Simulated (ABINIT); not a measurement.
Related calculations, starting from SiO2 (Stishovite).

The structure is tetragonal, space group P4_2/mnm (No. 136). Conventional cell: a = 4.177 Å, b = 4.177 Å, c = 2.665 Å, α = 90.00°, β = 90.00°, γ = 90.00°. Si has 6 O at 1.76 to 1.81 Å nearest. Nearest to O lie 3 Si at 1.76 to 1.81 Å. Farther neighbours and most contacts between anions are not listed.

```
Si O
1.0
     4.17730    0.00000    0.00000
     0.00000    4.17730    0.00000
     0.00000    0.00000    2.66520
Si O
2 4
Direct
  0.00000 0.00000 0.00000
  0.50000 0.50000 0.50000
  0.30590 0.30590 0.00000
  0.19410 0.80590 0.50000
  0.69410 0.69410 0.00000
  0.80590 0.19410 0.50000
```

The cell and positions come from the Crystallography Open Database and are kept as given unless a step says otherwise.

One G0W0 run on LDA (4×4×4 mesh, 115 bands, screening to 130.6 eV, Godby-Needs plasmon pole) corrected all points of the mesh. The rows give the lowest empty level at some of them and its correction, each set counted from its own valence top. Program: ABINIT 10.8.3.

```
              k point  LDA level (eV)  correction (eV)
                    Γ           5.665            2.455
(0.250, 0.250, 0.000)           6.712            2.656
(0.500, 0.500, 0.000)           7.314            2.752
(0.500, 0.250, 0.500)           7.596            2.773
(0.500, 0.500, 0.250)            8.03            2.899
(0.500, 0.000, 0.500)           8.606            2.968
(0.000, 0.000, 0.500)           8.917            3.026
```

Q: Fit the values against the LDA level by a straight line and predict the withheld point, (0.250, 0.250, 0.250) (LDA level = 7.82). How good is the prediction?

Least squares: the means are x = 7.549 and y = 2.790 eV; Σ(x − x̄)(y − ȳ) = 1.315 and Σ(x − x̄)² = 7.529, so the slope is 0.1747.

correction: 1.471 +0.1747 x eV, with an r.m.s. residual of 0.015 eV. It predicts 2.837 eV; the run gave 2.842 eV, a miss of +0.005 eV, 1 % of the range of the series. The prediction is good.

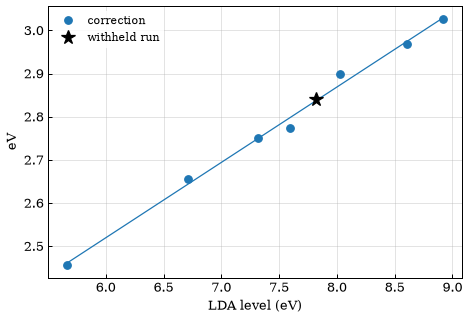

The fit and the withheld run.

A rigid shift has slope zero. Here the lowest empty band is stretched by 17.5 %, and over these points the correction spans 0.57 eV.

Limits: not at the basis limit; coarse k mesh.

Wall times in the study that this comes from, which may hold more runs than are used here (ABINIT, LDA, SiO2, 6 atoms, cutoff 36 Ha), all on 4 MPI ranks of Arm Neoverse V2, shared host:

| run | k-mesh | bands | screening cutoff | frequencies | wall time |
| --- | --- | --- | --- | --- | --- |
| SCF | 6×6×8 | – | – | – | 30 s |
| states at fixed density | 4×4×4 | 123 | – | – | 1.8 min |
| screening | 4×4×4 | 115 | 4.8 Ha | plasmon pole | 67 s |
| G0W0 self-energy | 4×4×4 | 115 | 4.8 Ha | plasmon pole | 5.6 min |

Each time is that of one step. Some steps read the files of earlier runs, which need not all be listed here.

[Paths, hosts, dates, memory and timing lines, banners, echoed tables and standing remarks are left out of the program output.]

[Logs are printed without paths, hosts, clocks, repeated set-up lines and the standing remarks that a program may print on its own settings, such as how far it seeks lower states.]

[Runs of the session that timed out or met a known fault of the program may be left out.]

[Hosts, paths, dates, database ids (printed as entryN), source tags and the programs' standing remarks are cut or masked in the printed files.]

[G0W0 gaps are taken among the corrected bands and points alone; a level outside them can change the order at an edge.]

[Where the unnamed code stands beside ABINIT at settings called matched, ABINIT's density can come from a denser mesh and the files from another edition; pairs whose starting gaps differed by over 0.03 eV were left out, so agreement reads better than it is.]
